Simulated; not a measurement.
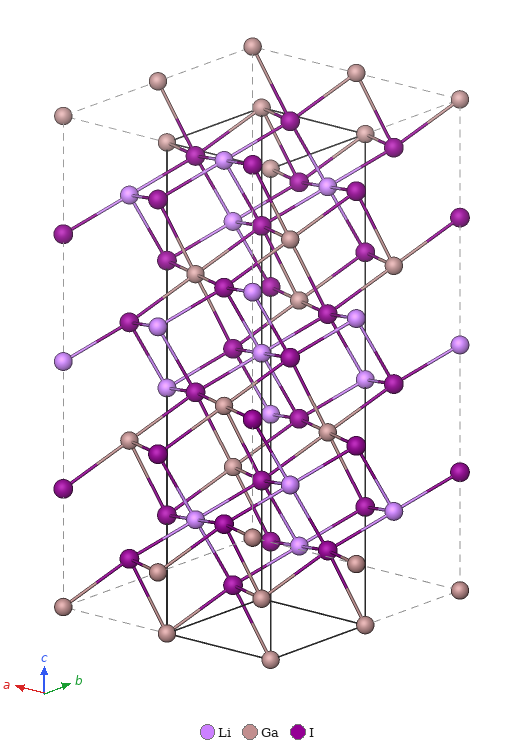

This ball-and-stick model is shown from a general direction. Solid lines give the conventional unit cell, repeated here 2×2×1 times.

LiGaI2, space group R-3m (No. 166), a = 4.45 Å, b = 4.45 Å, c = 22.48 Å, α = 90.00°, β = 90.00°, γ = 120.00°.

Calculation details: DFT PBE, scalar-relativistic, plane waves, PAW; plane-wave cutoff 420 eV, k-points about 0.28 Å⁻¹ apart, no spin polarisation.

Question: Classify it as metallic or gapped, with the value.

Answer: A semiconductor at this level, with a gap of 2.07 eV on the k-mesh (the true edges may lie between mesh points, so the gap can be somewhat smaller).

The cell started as a structure type filled with these elements by a generator (whether the compound takes this form wasn't checked). The geometry was optimised with the program, DFT PBE, scalar-relativistic, plane waves, PAW.

Time and hardware: the PBE cell relaxation behind this (4 atoms in its input) needed 22 s (wall time) on one thread of Intel Xeon 6975P-C (Granite Rapids), with a peak memory of 0.51 GiB. The host was shared, so the time is rough. The program was a development build.
